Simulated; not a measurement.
# Formation energy of H_i in BP

An H interstitial, placed behind a P atom, on its antibonding side (H_i) in BP (F4̄3m), in a supercell of 54 atoms. The total energies were computed with HSE06. Formation energies are given with chemical potentials of the pure elements. The solid line is the lowest formation energy, dotted lines continue each charge state, and the slope is the charge.

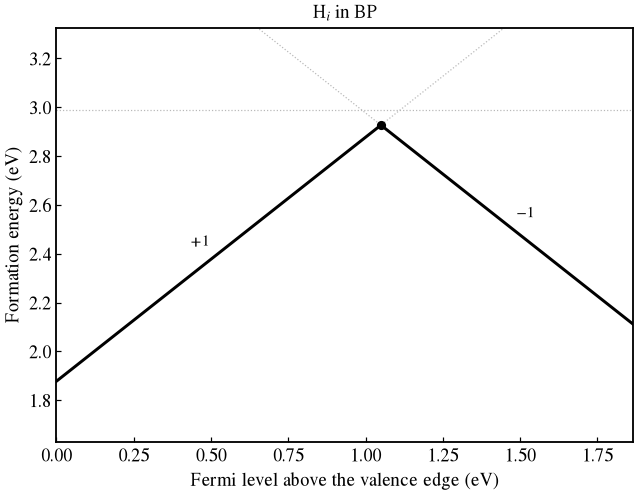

**Which charge state is the lowest with the Fermi level 1.5 eV above the valence edge, and what does the defect cost there?** −1, at 2.48 eV.

**Where is the level ε(+1/−1)?** 1.05 eV above the valence edge, which is 0.82 eV below the conduction edge.

Charge states from +1 to −1 were run. Only this site was run; in some charge states another one may be lower. Charged states carry corrections for the periodic images and the potential's zero, of up to 0.29 eV. The gap is 1.87 eV in HSE06. H is taken from the pure element. If one of its compounds is more stable under these conditions, the defect costs more, by the same amount in every charge state.

Measured cost of this study's runs, whether or not they are used above, all on 8 threads of Arm Neoverse V1, shared host:

| run | level | formula | atoms | charge | k-mesh | cutoff | wall time |
| --- | --- | --- | --- | --- | --- | --- | --- |
| relaxation of atoms | HSE06 | B27P27H | 55 | -1 | 1×1×1 | 420 eV | 2 min |
| relaxation of atoms | HSE06, spin-polarised | B27P27H | 55 | 0 | 1×1×1 | 420 eV | 3.7 min |
| relaxation of atoms | HSE06 | B27P27H | 55 | +1 | 1×1×1 | 420 eV | 2.4 min |
| relaxation of atoms | HSE06 | BP | 2 | 0 | 3×3×3 | 420 eV | 3 s |
| SCF, from a saved state | HSE06 | B27P27H | 55 | -1 | 2×2×2 | 420 eV | 1.8 min |
| SCF and fields at the nuclei, from a saved state | HSE06, spin-polarised | B27P27H | 55 | 0 | 2×2×2 | 420 eV | 6.8 min |
| SCF, from a saved state | HSE06 | B27P27H | 55 | +1 | 2×2×2 | 420 eV | 3.7 min |
| SCF and bands | HSE06 | BP | 2 | 0 | 6×6×6 | 420 eV | 2.1 min |
| place-levels (post-processing) | HSE06 | B27P27H | 55 | 0 | – | – | 0.2 s |

Each time is that of one step. Some steps read the files of earlier runs, which need not all be listed here.
